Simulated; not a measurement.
# AgWS4: a trial structure relaxed, part 2 of 3

Where does this trial cell of AgWS4 go when cell and atoms are let free?

DFT PBE, scalar-relativistic, plane waves, PAW.

### 3 Coarse relaxation

The input, input.yaml:

```yaml
crystal:
  lattice:
    - [0.0, 4.13133669, 4.13133669]
    - [4.13133669, 0.0, 4.13133669]
    - [4.13133669, 4.13133669, 0.0]
  atoms:
    - { symbol: Ag, position: [0.0, 0.0, 0.0] }
    - { symbol: W, position: [0.75, 0.75, 0.75] }
    - { symbol: S, position: [0.87449414, 0.37516862, 0.37516862] }
    - { symbol: S, position: [0.37516862, 0.37516862, 0.37516862] }
    - { symbol: S, position: [0.37516862, 0.87449414, 0.37516862] }
    - { symbol: S, position: [0.37516862, 0.37516862, 0.87449414] }
basis:
  ecutwfc: 420
kpoints:
  mp_grid: { grid: [4, 4, 4] }
hamiltonian:
  xc: pbe
scf:
  occupations: { method: gaussian, width: 0.1 }
  lower_state_search: "off"
output:
  forces: true
  stress: true
  eigenvalues: true
relax:
  adjacent_minimum: "off"
  f_tol: 0.04
  max_steps: 70
  cell: { stress_tol: 0.4 }
```

Started as:

```console
$ dft run input.yaml --threads 1 --pin off --max-ram 2048MiB --backend cpu --events-out ev --progress --plain --runs-dir out
```

Output:

```text
Warning: RAYON_NUM_THREADS=1 ignored (pool sized by the plan → 1); use --threads N
Engine: dft, x86_64-unknown-linux-gnu
Pseudopotentials: kind: paw
Pseudopotential: Ag, paw, valence charge 19, recommended cutoff 420 eV (normal), Ag.paw
Pseudopotential: W, paw, valence charge 14, recommended cutoff 420 eV (normal), W.paw
Pseudopotential: S, paw, valence charge 6, recommended cutoff 420 eV (normal), S.paw
Functional definition: PBE
  parameter kappa = 0.804
  parameter beta = 0.06672455060314922
  exchange = pbe_x(kappa = kappa, mu = beta*pi^2/3)
  correlation = pbe_c(beta = beta)
Crystal: 6 atoms, lattice volume = 141.027 Å³
Basis set: ecut = 420 eV, 2733 PW (Γ), exchange–correlation on 80×80×80 points (8 copies of the dense FFT grid, shifted against one another)
Bands: 35, of which v1, the nominal top of the filled ones, is band 29 counted from 1 (28 counted from 0)
Symmetry: 24 space group operations
Space group: F-43m (ITA 216), of the structure as read, at distance tolerance 5.2e-5 Å
k-points: 8 of 64 (time reversal used)
Non-local potential: Ag, projectors of the file, l = 0: 3, l = 1: 2, l = 2: 2, l = 3: 1
Non-local potential: W, projectors of the file, l = 0: 3, l = 1: 2, l = 2: 2, l = 3: 1
Non-local potential: S, projectors of the file, l = 0: 2, l = 1: 2, l = 2: 2
PAW form: soft (Blöchl's): semilocal exchange-correlation on the pseudo side does not see the compensation charge
PAW one-centre angular grid: Ag, 590 points (default); XC on 64 Gauss nodes
PAW one-centre angular grid: W, 590 points (default); XC on 64 Gauss nodes
PAW one-centre angular grid: S, 110 points (default); XC on 64 Gauss nodes
Initial density: superposition of atomic densities (neutral atoms: chi_scale 0, normalization atom), corrected by the library's trained network
Initial wavefunctions: pseudopotential atomic-orbital guess
Functional: x = pbe(κ = 0.804, μ = 0.2195149727645171), c = pbe(β = 0.06672455060314922)
SCF iter   1: F=—  HF=-21572.251877 eV  |F-HF|=—  |Δ(HF+E_count)|=         —  Δρ=6.87e-3  dr2=1.28e-1  ethr=1.77e-3  ⟨swp⟩=5.0  Hψ=933  notcnv=0
preconditioner: auto → Kerker (q_TF=auto, 2.346 Å⁻¹)  [metal: Δε(μ)=0.035 eV  Ē_g=5.237 eV  σ=0.100 eV  W_gap=0.19  n_scr=26 (ndim 8)  ℏωp=20.0 eV  f_vac=0.000  D(μ)=12.98/eV (n_scr^D=168)]
SCF iter   2: F=—  HF=-21572.248207 eV  |F-HF|=—  |Δ(HF+E_count)|=   3.67e-3  Δρ=3.44e-3  dr2=2.87e-2  ethr=2.25e-4  ⟨swp⟩=1.0  Hψ=344  notcnv=0
SCF iter   3: F=—  HF=-21572.247374 eV  |F-HF|=—  |Δ(HF+E_count)|=   8.34e-4  Δρ=5.45e-4  dr2=4.32e-4  ethr=5.04e-5  ⟨swp⟩=1.1  Hψ=280  notcnv=0
SCF iter   4: F=—  HF=-21572.247456 eV  |F-HF|=—  |Δ(HF+E_count)|=   8.24e-5  Δρ=2.84e-4  dr2=9.60e-5  ethr=7.59e-7  ⟨swp⟩=2.8  Hψ=492  notcnv=0
SCF iter   5: F=—  HF=-21572.247393 eV  |F-HF|=—  |Δ(HF+E_count)|=   6.35e-5  Δρ=5.40e-5  dr2=5.82e-6  ethr=1.68e-7  ⟨swp⟩=2.1  Hψ=428  notcnv=0
SCF iter   6: F=—  HF=-21572.247394 eV  |F-HF|=—  |Δ(HF+E_count)|=   8.48e-7  Δρ=2.15e-5  dr2=1.65e-6  ethr=1.02e-8  ⟨swp⟩=2.1  Hψ=401  notcnv=0
SCF iter   7: F=-21572.247394 eV  HF=-21572.247394 eV  |F-HF|=4.35e-8  |Δ(HF+E_count)|=   7.99e-9  Δρ=5.50e-6  dr2=6.77e-8  ethr=1.75e-10  ⟨swp⟩=3.4  Hψ=1014  notcnv=0
SCF 1 converged in 7 iterations: F = -21572.247394 eV  dr2 = 6.77e-8
relax step   1: F+E_penalty+E_count = -21572.24739367 eV  Δ(F+E_penalty+E_count) = +0.000e0 eV  max|allowed force component| = 6.747e-2 eV/Å  Δτ_max = 0.0000 Å  P = -14.262 GPa  Ω = 141.027 Å³  (7 SCF iters, dr2 threshold 1.00e-7 eV, accepted)
Crystal: 6 atoms, lattice volume = 121.391 Å³
Basis set: ecut = 420 eV, 2421 PW (Γ), exchange–correlation on 80×80×80 points (8 copies of the dense FFT grid, shifted against one another)
Initial density: handed on by an earlier stage of this run
Initial wavefunctions: those handed on with the density
iter 1 solved again at ethr=1.30e-3 eV; its pass at ethr=3.10e-3 eV (dr2=7.42e-1 eV) is discarded
SCF iter   1: F=—  HF=-21573.930971 eV  |F-HF|=—  |Δ(HF+E_count)|=         —  Δρ=1.30e-2  dr2=7.40e-1  ethr=1.30e-3  ⟨swp⟩=1.0  Hψ=1276  notcnv=0
preconditioner: auto → Kerker (q_TF=auto, 2.405 Å⁻¹)  [metal: Δε(μ)=0.023 eV  Ē_g=5.849 eV  σ=0.100 eV  W_gap=0.13  n_scr=26 (ndim 8)  ℏωp=21.6 eV  f_vac=0.000  D(μ)=13.10/eV (n_scr^D=168)]
SCF iter   2: F=—  HF=-21573.903071 eV  |F-HF|=—  |Δ(HF+E_count)|=   2.79e-2  Δρ=6.84e-3  dr2=2.16e-1  ethr=1.30e-3  ⟨swp⟩=1.0  Hψ=280  notcnv=0
SCF iter   3: F=—  HF=-21573.889011 eV  |F-HF|=—  |Δ(HF+E_count)|=   1.41e-2  Δρ=1.08e-3  dr2=4.87e-3  ethr=3.78e-4  ⟨swp⟩=1.0  Hψ=280  notcnv=0
SCF iter   4: F=—  HF=-21573.888641 eV  |F-HF|=—  |Δ(HF+E_count)|=   3.70e-4  Δρ=2.43e-4  dr2=1.79e-4  ethr=8.54e-6  ⟨swp⟩=1.5  Hψ=284  notcnv=0
SCF iter   5: F=—  HF=-21573.888665 eV  |F-HF|=—  |Δ(HF+E_count)|=   2.42e-5  Δρ=9.47e-5  dr2=1.92e-5  ethr=3.15e-7  ⟨swp⟩=2.2  Hψ=376  notcnv=0
SCF iter   6: F=—  HF=-21573.888663 eV  |F-HF|=—  |Δ(HF+E_count)|=   1.87e-6  Δρ=2.39e-5  dr2=1.03e-6  ethr=3.38e-8  ⟨swp⟩=2.0  Hψ=437  notcnv=0
SCF iter   7: F=-21573.888663 eV  HF=-21573.888663 eV  |F-HF|=4.54e-9  |Δ(HF+E_count)|=   2.02e-8  Δρ=4.18e-6  dr2=2.88e-8  ethr=1.05e-9  ⟨swp⟩=4.6  Hψ=957  notcnv=0
SCF 2 converged in 7 iterations: F = -21573.888663 eV  dr2 = 2.88e-8
relax step   2: F+E_penalty+E_count = -21573.88866297 eV  Δ(F+E_penalty+E_count) = -1.641e0 eV  max|allowed force component| = 5.639e-2 eV/Å  Δτ_max = 0.0075 Å  P = -11.817 GPa  Ω = 121.391 Å³  energy of the carried Pulay correction = +2.254e-3 eV  (7 SCF iters, dr2 threshold 6.00e-7 eV, accepted)
Crystal: 6 atoms, lattice volume = 103.668 Å³
Basis set: ecut = 420 eV, 2085 PW (Γ), exchange–correlation on 80×80×80 points (8 copies of the dense FFT grid, shifted against one another)
iter 1 solved again at ethr=1.70e-3 eV; its pass at ethr=3.10e-3 eV (dr2=9.66e-1 eV) is discarded
SCF iter   1: F=—  HF=-21574.921114 eV  |F-HF|=—  |Δ(HF+E_count)|=         —  Δρ=1.68e-2  dr2=9.60e-1  ethr=1.70e-3  ⟨swp⟩=1.0  Hψ=1336  notcnv=0
preconditioner: auto → Kerker (q_TF=auto, 2.469 Å⁻¹)  [metal: Δε(μ)=0.096 eV  Ē_g=6.625 eV  σ=0.100 eV  W_gap=0.48  n_scr=26 (ndim 8)  ℏωp=23.4 eV  f_vac=0.000  D(μ)=9.40/eV (n_scr^D=112)]
SCF iter   2: F=—  HF=-21574.880597 eV  |F-HF|=—  |Δ(HF+E_count)|=   4.05e-2  Δρ=8.78e-3  dr2=2.76e-1  ethr=1.68e-3  ⟨swp⟩=1.0  Hψ=280  notcnv=0
preconditioner: auto → Resta (q_TF=auto, 2.469 Å⁻¹)  ε∞=13.3  [insulator: Δε(μ)=0.109 eV  Ē_g=6.652 eV  σ=0.100 eV  W_gap=0.55  n_scr=26 (ndim 8)  ℏωp=23.4 eV  f_vac=0.000  D(μ)=9.05/eV (n_scr^D=112)  ε∞_Penn≈13.3]
SCF iter   3: F=—  HF=-21574.862373 eV  |F-HF|=—  |Δ(HF+E_count)|=   1.82e-2  Δρ=1.31e-3  dr2=5.65e-3  ethr=4.85e-4  ⟨swp⟩=1.0  Hψ=280  notcnv=0
SCF iter   4: F=—  HF=-21574.862054 eV  |F-HF|=—  |Δ(HF+E_count)|=   3.19e-4  Δρ=2.78e-4  dr2=1.19e-4  ethr=9.91e-6  ⟨swp⟩=1.0  Hψ=280  notcnv=0
SCF iter   5: F=—  HF=-21574.862078 eV  |F-HF|=—  |Δ(HF+E_count)|=   2.40e-5  Δρ=1.09e-4  dr2=1.49e-5  ethr=2.09e-7  ⟨swp⟩=2.0  Hψ=399  notcnv=0
SCF iter   6: F=-21574.862076 eV  HF=-21574.862076 eV  |F-HF|=3.44e-8  |Δ(HF+E_count)|=   1.88e-6  Δρ=1.62e-5  dr2=2.23e-7  ethr=1.05e-9  ⟨swp⟩=4.6  Hψ=1377  notcnv=0
SCF 3 converged in 6 iterations: F = -21574.862076 eV  dr2 = 2.23e-7
relax step   3: F+E_penalty+E_count = -21574.86207565 eV  Δ(F+E_penalty+E_count) = -9.734e-1 eV  max|allowed force component| = 4.671e-2 eV/Å  Δτ_max = 0.0120 Å  P = -4.529 GPa  Ω = 103.668 Å³  energy of the carried Pulay correction = +4.600e-3 eV  (6 SCF iters, dr2 threshold 6.00e-7 eV, accepted)
Crystal: 6 atoms, lattice volume = 94.836 Å³
Basis set: ecut = 420 eV, 1837 PW (Γ), exchange–correlation on 80×80×80 points (8 copies of the dense FFT grid, shifted against one another)
iter 1 solved again at ethr=5.51e-4 eV; its pass at ethr=3.10e-3 eV (dr2=3.14e-1 eV) is discarded
SCF iter   1: F=—  HF=-21574.959666 eV  |F-HF|=—  |Δ(HF+E_count)|=         —  Δρ=1.05e-2  dr2=3.12e-1  ethr=5.51e-4  ⟨swp⟩=1.0  Hψ=1279  notcnv=0
preconditioner: auto → Resta (q_TF=auto, 2.506 Å⁻¹)  ε∞=12.7  [insulator: Δε(μ)=0.163 eV  Ē_g=7.152 eV  σ=0.100 eV  W_gap=0.75  n_scr=26 (ndim 8)  ℏωp=24.4 eV  f_vac=0.000  D(μ)=3.72/eV (n_scr^D=26)  ε∞_Penn≈12.7]
SCF iter   2: F=—  HF=-21574.941632 eV  |F-HF|=—  |Δ(HF+E_count)|=   1.80e-2  Δρ=5.11e-3  dr2=7.80e-2  ethr=5.47e-4  ⟨swp⟩=1.0  Hψ=280  notcnv=0
SCF iter   3: F=—  HF=-21574.935588 eV  |F-HF|=—  |Δ(HF+E_count)|=   6.04e-3  Δρ=5.92e-4  dr2=7.91e-4  ethr=1.37e-4  ⟨swp⟩=1.4  Hψ=283  notcnv=0
SCF iter   4: F=—  HF=-21574.935557 eV  |F-HF|=—  |Δ(HF+E_count)|=   3.12e-5  Δρ=1.59e-4  dr2=3.15e-5  ethr=1.39e-6  ⟨swp⟩=2.2  Hψ=393  notcnv=0
SCF iter   5: F=—  HF=-21574.935561 eV  |F-HF|=—  |Δ(HF+E_count)|=   4.04e-6  Δρ=3.41e-5  dr2=1.14e-6  ethr=5.53e-8  ⟨swp⟩=2.9  Hψ=498  notcnv=0
SCF iter   6: F=-21574.935561 eV  HF=-21574.935561 eV  |F-HF|=1.13e-8  |Δ(HF+E_count)|=   6.20e-8  Δρ=5.80e-6  dr2=3.32e-8  ethr=1.05e-9  ⟨swp⟩=5.5  Hψ=1134  notcnv=0
SCF 4 converged in 6 iterations: F = -21574.935561 eV  dr2 = 3.32e-8
relax step   4: F+E_penalty+E_count = -21574.93556076 eV  Δ(F+E_penalty+E_count) = -7.349e-2 eV  max|allowed force component| = 7.667e-2 eV/Å  Δτ_max = 0.0254 Å  P = +2.517 GPa  Ω = 94.836 Å³  energy of the carried Pulay correction = +5.901e-3 eV  (6 SCF iters, dr2 threshold 6.00e-7 eV, accepted)
Crystal: 6 atoms, lattice volume = 97.824 Å³
Basis set: ecut = 420 eV, 1917 PW (Γ), exchange–correlation on 80×80×80 points (8 copies of the dense FFT grid, shifted against one another)
iter 1 solved again at ethr=7.99e-5 eV; its pass at ethr=3.10e-3 eV (dr2=4.56e-2 eV) is discarded
SCF iter   1: F=—  HF=-21574.960530 eV  |F-HF|=—  |Δ(HF+E_count)|=         —  Δρ=3.90e-3  dr2=4.47e-2  ethr=7.99e-5  ⟨swp⟩=1.0  Hψ=1242  notcnv=0
preconditioner: auto → Kerker (q_TF=auto, 2.493 Å⁻¹)  [metal: Δε(μ)=0.082 eV  Ē_g=7.038 eV  σ=0.100 eV  W_gap=0.43  n_scr=26 (ndim 8)  ℏωp=24.0 eV  f_vac=0.000  D(μ)=5.77/eV (n_scr^D=58)]
SCF iter   2: F=—  HF=-21574.957982 eV  |F-HF|=—  |Δ(HF+E_count)|=   2.55e-3  Δρ=1.95e-3  dr2=1.17e-2  ethr=7.85e-5  ⟨swp⟩=1.0  Hψ=280  notcnv=0
SCF iter   3: F=—  HF=-21574.957106 eV  |F-HF|=—  |Δ(HF+E_count)|=   8.76e-4  Δρ=2.00e-4  dr2=7.30e-5  ethr=2.05e-5  ⟨swp⟩=1.4  Hψ=283  notcnv=0
SCF iter   4: F=—  HF=-21574.957122 eV  |F-HF|=—  |Δ(HF+E_count)|=   1.66e-5  Δρ=7.60e-5  dr2=6.31e-6  ethr=1.28e-7  ⟨swp⟩=2.2  Hψ=401  notcnv=0
iter 5 did not close the SCF: its close was put off for the readings that it lacked (scf_convergence_deferred on its scf_iter line)
SCF iter   5: F=-21574.957122 eV  HF=-21574.957122 eV  |F-HF|=2.28e-8  |Δ(HF+E_count)|=   2.59e-7  Δρ=1.55e-5  dr2=1.77e-7  ethr=1.11e-8  ⟨swp⟩=2.8  Hψ=512  notcnv=0
SCF iter   6: F=-21574.957122 eV  HF=-21574.957122 eV  |F-HF|=3.86e-9  |Δ(HF+E_count)|=   4.71e-8  Δρ=3.27e-6  dr2=1.30e-8  ethr=3.10e-10  ⟨swp⟩=2.1  Hψ=1031  notcnv=0
SCF 5 converged in 6 iterations: F = -21574.957122 eV  dr2 = 1.30e-8
relax step   5: F+E_penalty+E_count = -21574.95712194 eV  Δ(F+E_penalty+E_count) = -2.156e-2 eV  max|allowed force component| = 2.799e-2 eV/Å  Δτ_max = 0.0149 Å  P = -0.267 GPa  Ω = 97.824 Å³  energy of the carried Pulay correction = +5.450e-3 eV  (6 SCF iters, dr2 threshold 6.00e-7 eV, accepted)
Basis set: ecut = 420 eV, 1917 PW (Γ), exchange–correlation on 72×72×72 points (8 copies of the dense FFT grid, shifted against one another)
Initial wavefunctions: pseudopotential atomic-orbital guess (no wavefunctions were taken with the density)
iter 1 solved again at ethr=8.49e-7 eV; its pass at ethr=3.10e-3 eV (dr2=4.84e-4 eV) is discarded
SCF iter   1: F=—  HF=-21574.953699 eV  |F-HF|=—  |Δ(HF+E_count)|=         —  Δρ=3.76e-4  dr2=1.65e-5  ethr=8.49e-7  ⟨swp⟩=2.9  Hψ=1676  notcnv=0
preconditioner: auto → Kerker (q_TF=auto, 2.493 Å⁻¹)  [metal: Δε(μ)=0.094 eV  Ē_g=7.017 eV  σ=0.100 eV  W_gap=0.47  n_scr=26 (ndim 8)  ℏωp=24.0 eV  f_vac=0.000  D(μ)=5.59/eV (n_scr^D=58)]
SCF iter   2: F=—  HF=-21574.953747 eV  |F-HF|=—  |Δ(HF+E_count)|=   4.82e-5  Δρ=1.93e-4  dr2=5.35e-6  ethr=2.89e-8  ⟨swp⟩=2.0  Hψ=480  notcnv=0
SCF iter   3: F=—  HF=-21574.953731 eV  |F-HF|=—  |Δ(HF+E_count)|=   1.56e-5  Δρ=3.82e-5  dr2=2.95e-7  ethr=9.38e-9  ⟨swp⟩=2.1  Hψ=464  notcnv=0
SCF iter   4: F=—  HF=-21574.953732 eV  |F-HF|=—  |Δ(HF+E_count)|=   2.20e-7  Δρ=3.19e-6  dr2=1.02e-8  ethr=5.17e-10  ⟨swp⟩=2.1  Hψ=377  notcnv=0
iter 5 did not close the SCF: its close was put off for the readings that it lacked (scf_convergence_deferred on its scf_iter line)
SCF iter   5: F=-21574.953732 eV  HF=-21574.953732 eV  |F-HF|=5.82e-11  |Δ(HF+E_count)|=   2.75e-9  Δρ=3.87e-7  dr2=1.98e-10  ethr=1.79e-11  ⟨swp⟩=2.0  Hψ=498  notcnv=0
SCF iter   6: F=-21574.953732 eV  HF=-21574.953732 eV  |F-HF|=2.91e-11  |Δ(HF+E_count)|=  2.55e-11  Δρ=1.32e-7  dr2=3.17e-11  ethr=1.00e-12  ⟨swp⟩=2.2  Hψ=819  notcnv=0
SCF 6 converged in 6 iterations: F = -21574.953732 eV  dr2 = 3.17e-11
relax step   6: F+E_penalty+E_count = -21574.95373162 eV  Δ(F+E_penalty+E_count) = +3.390e-3 eV  max|allowed force component| = 2.803e-2 eV/Å  Δτ_max = 0.0000 Å  P = -0.286 GPa  Ω = 97.824 Å³  stress off target by 2.86e-1 GPa  SCF on the basis re-selected at this cell (its energy is not comparable with the rows above)  (6 SCF iters)
basis re-selected at this cell: Δ(F+E_penalty+E_count) = +3.390e-3 eV, ΔP = -0.020 GPa vs the last step (what re-selecting the basis moved, of the pressure what is left beyond the Pulay correction that the steps carried, after the strain that the cell walked since its last selection, with what the two solves' SCF thresholds leave and, on support functions, any second-order correction that the steps lacked; it is no measure of the basis error at this ecutwfc). The dense FFT grid was sized anew with the basis: this SCF ran on 36×36×36 points, the steps before it on 40×40×40, so part of this shift can come from that change (see relax.cell in the input reference). This SCF's stress stands 2.86e-1 GPa from its target on what of the cell is left free (relax.cell.stress_tol is 4.00e-1 GPa) and its largest allowed force component is 2.80e-2 eV/Å (relax.f_tol is 4.00e-2 eV/Å): within both
SCF converged after 6 iterations
Free energy (F): -21574.953732 eV
Harris-Foulkes:  -21574.953732 eV  (|F-HF|=2.91e-11)
Internal energy: -21574.925792 eV  (E = F + TS)
E sigma→0 (E₀):  -21574.939762 eV
Entropy (-TS):   -0.027940 eV (-4.657 meV/atom)
Fermi energy:    13.262768 eV
--- Per-component energies (eV) ---
  E_band       = -382.669804
  E_kinetic    = 1396.592710
  E_local      = -4075.711210  (includes V_loc(G=0)·N_el)
  E_nonlocal   = 203.026703
  E_hartree    = 1734.178271
  E_xc         = -834.446204
  E_vxc        = -816.236082  (∫ρ·V_xc dr)
  E_paw        = -14866.654102  (= ΣΔE_a)
  E_vpaw       = -558.698965  (= ΣTr[D̂ρ^β])
  E_aug_tail   = 0.000259  (compensation charges beyond the density's cutoff)
  E_ewald      = -5131.912220
  E_smearing   = -0.027940  (= −TS)
  E_closure    = 0.000000  (closes the sum)
  Σ components = -21574.953732   (vs F -21574.953732, Δ=0.00e0)
--- Forces (eV/Å), atoms counted from 1 ---
  atom   1  Ag    -0.00000000    -0.00000000     0.00000000
  atom   2  W      0.00000000     0.00000000    -0.00000000
  atom   3  S     -0.02803366     0.02803366     0.02803366
  atom   4  S     -0.02803366    -0.02803366    -0.02803366
  atom   5  S      0.02803366    -0.02803366     0.02803366
  atom   6  S      0.02803366     0.02803366    -0.02803366
  max |Σ_I F_I| component: 1.60e-16 eV/Å
--- Stress (GPa, compression-positive) ---
       -0.286377       0.000000       0.000000
        0.000000      -0.286377      -0.000000
        0.000000      -0.000000      -0.286377
  P = ⅓ Tr σ = -0.2864 GPa (-2.864 kbar)
--- Band table (eV; the first three rows and the last of 8) ---
  k-point 0: bands = ["-78.6008", "-61.5371", "-42.0954", "-42.0954", "-42.0954", "-25.7094", "-25.7094", "-25.7094", "-4.0571", "1.0083", "1.0083", "1.0083", "3.8717", "6.1616", "6.1616", "6.1616", "6.9451", "6.9451", "9.2060", "9.2060", "9.2060", "10.0773", "10.0773", "10.4061", "13.4173", "13.4173", "13.4173", "14.3258", "14.3258", "14.3258", "14.5374", "14.5374", "15.5190", "15.5190", "15.5190"]
  k-point 1: bands = ["-78.6008", "-61.5371", "-42.0955", "-42.0954", "-42.0954", "-25.7100", "-25.7095", "-25.7095", "-3.7166", "-0.2539", "0.8895", "0.8895", "4.8144", "6.5208", "6.5208", "6.6705", "7.4437", "7.4437", "9.0414", "9.0414", "9.0463", "9.9636", "9.9636", "11.7692", "12.2208", "12.2208", "12.3394", "13.5316", "13.8283", "13.8283", "14.1345", "14.1345", "14.3699", "15.6499", "15.7995"]
  k-point 2: bands = ["-78.6008", "-61.5371", "-42.0955", "-42.0954", "-42.0954", "-25.7106", "-25.7096", "-25.7096", "-3.1692", "-1.3635", "0.7815", "0.7815", "4.9234", "6.8384", "6.8384", "8.3974", "8.3974", "8.6700", "8.8048", "8.8048", "9.1477", "9.8516", "9.8516", "10.2023", "10.8371", "10.8371", "11.6399", "13.1932", "13.1932", "14.0022", "14.2137", "14.2137", "14.4151", "15.8713", "15.8713"]
  k-point 7: bands = ["-78.6008", "-61.5371", "-42.0955", "-42.0955", "-42.0954", "-25.7102", "-25.7101", "-25.7098", "-2.4098", "-2.1944", "0.5123", "0.5624", "6.7520", "6.8976", "6.9299", "6.9991", "8.5697", "8.6943", "8.7987", "8.8103", "8.8488", "9.9761", "10.0123", "10.0346", "10.7007", "11.9545", "12.5790", "12.7734", "12.8356", "13.2877", "13.6272", "14.1321", "14.4398", "14.9222", "15.9760"]
--- Relaxed structure (5 steps of the walk, 5 accepted, 1 SCFs on fresh bases) ---
  F+E_penalty+E_count = -21574.95373162 eV   max|allowed force component| = 2.803e-2 eV/Å   (the final SCF, on the basis selected at the relaxed cell)
  cell:  # Å, volume = 97.8245 Å³
    - [-6.980659685066956e-33, 3.6571199679618407, 3.6571199679618407]
    - [3.6571199679618407, 8.662132455922494e-34, 3.6571199679618407]
    - [3.6571199679618407, 3.6571199679618407, -2.2827266707372244e-32]
  atoms:
    - { symbol: Ag, position: [6.998233284382244e-20, -1.0497349926573301e-19, -1.992133786225547e-33] }
    - { symbol: W, position: [0.7499999999999999, 0.7499999999999999, 0.7499999999999999] }
    - { symbol: S, position: [0.8725949135020901, 0.37580169549930326, 0.3758016954993033] }
    - { symbol: S, position: [0.37580169549930326, 0.37580169549930326, 0.37580169549930326] }
    - { symbol: S, position: [0.37580169549930326, 0.8725949135020901, 0.3758016954993033] }
    - { symbol: S, position: [0.37580169549930326, 0.37580169549930326, 0.8725949135020901] }
```

Run time: 17 s. Hardware: 1 thread of AMD EPYC 7R13 (Zen 3), shared host; peak memory 0.44 GiB.

The steps of the relaxation:

| step | energy from step 1 (eV/cell) | largest force component (eV/Å) | pressure (GPa) | volume (Å³) |
| --- | --- | --- | --- | --- |
| 1 | 0.0000 | 0.0675 | -14.26 | 141.03 |
| 2 | -1.6413 | 0.0564 | -11.82 | 121.39 |
| 3 | -2.6147 | 0.0467 | -4.53 | 103.67 |
| 4 | -2.6882 | 0.0767 | 2.52 | 94.84 |
| 5 | -2.7097 | 0.0280 | -0.27 | 97.82 |
| 6 | -2.7063 | 0.0280 | -0.29 | 97.82 |

Step 1 is the start. Step 6 repeats the geometry before it on a plane-wave basis chosen anew for that cell, so its energy need not be comparable with the rows above.

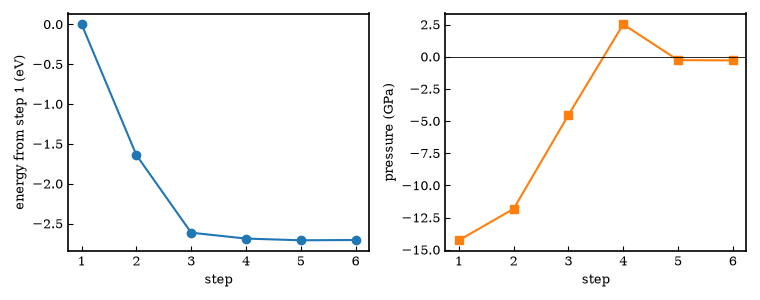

Energy and pressure along the relaxation.

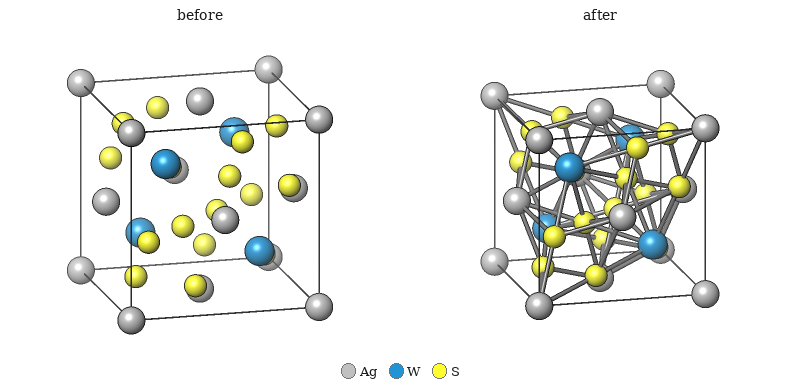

The structure before (left) and after (right) the relaxation, drawn at the same scale.

Lengths and angles in the start's conventional setting:

|  | before | after | change |
| --- | --- | --- | --- |
| a (Å) | 8.263 | 7.314 | -11.5 % |
| b (Å) | 8.263 | 7.314 | -11.5 % |
| c (Å) | 8.263 | 7.314 | -11.5 % |
| volume (Å³/atom) | 23.50 | 16.30 | -30.6 % |
| shortest distance (Å) | 2.917 | 2.569 | -11.9 % |
| space group (0.01 Å) | F-43m | F-43m | same |

Forces and stress were held to the start's 24 operations: a distortion of lower symmetry was not tested.

(Continued in part 3 of 3.)
